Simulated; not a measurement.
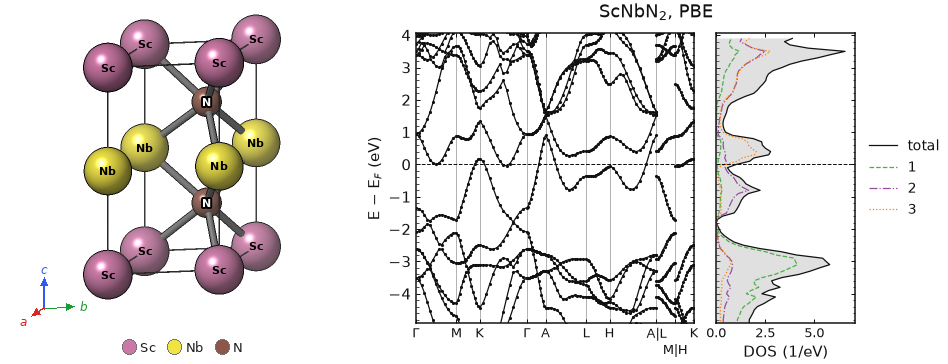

Band structure and density of states, beside the structure. Energies are counted from the Fermi level. The partial curves are projected on Löwdin-orthogonalised atomic shells.

Structure: ScNbN2, space group P-6m2 (No. 187), 4 atoms in the cell.

Level of theory: DFT PBE, scalar-relativistic, plane waves, PAW, no spin polarisation, 18×18×8 k mesh, 420 eV cutoff, Gaussian smearing of 0.1 eV.

The numbered curves are projections. Which is which? The candidates: N, Nb, Sc.

Answer. 1 is N; 2 is Nb; 3 is Sc.

Metal, semiconductor or insulator?

Answer. A metal: bands cross the Fermi level along this path.

The structure is an invented one, so it need not be a known or stable phase.

The PBE single point behind this (4 atoms in its input) needed 75 s of wall time on one thread of Arm Neoverse V2, with a peak memory of 0.5 GiB. The host was shared with other jobs. The program was a development build.
